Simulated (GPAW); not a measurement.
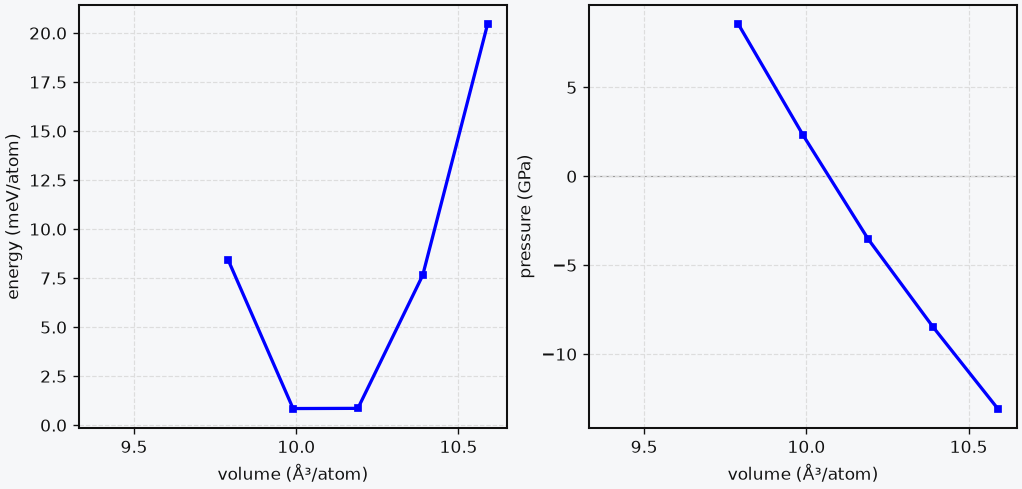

Plotted: energy and pressure against volume for TaVN₂, space group P4/mmm (No. 123).

Cell as given: a = 3.050 Å, b = 3.050 Å, c = 4.296 Å, α = 90.00°, β = 90.00°, γ = 90.00°; 4 atoms.

Computed with GPAW 26.7.0: PAW DFT in plane waves, on a grid or in atomic orbitals, collinear spins; energies at scaled volumes of the given cell, shape and fractions fixed, counted from the fit's minimum, third-order Birch-Murnaghan fit. Level: r2SCAN, collinear spin.

| setting | value |
| --- | --- |
| k mesh | 6×6×4 |
| occupations | Fermi–Dirac |
| smearing width | 0.05 eV |
| potentials | GPAW PAW data sets (gpaw data 1.2.1) |
| wave cutoff | 800 eV |
| program settings | basis pw |

The points at volume 9.39 Å³/atom and 9.59 Å³/atom are left out of the plot. What values does the calculation give there?

```json
{"volume (Å³/atom)": "9.39", "energy (meV/atom)": "48.48", "pressure (GPa)": "22.99"}
{"volume (Å³/atom)": "9.59", "energy (meV/atom)": "23.82", "pressure (GPa)": "15.24"}
```

Note: the fit and the printed pressures don't fully agree, or the minimum lies near the end of the range; shape and atomic fractions are frozen while scaling, which makes layered, chain and framework solids too stiff.

Timing: the r2SCAN equation of state behind this (4 atoms in its input) needed 10 min (wall time) on 4 MPI ranks of Arm Neoverse V1. The host was shared, so the time is rough.
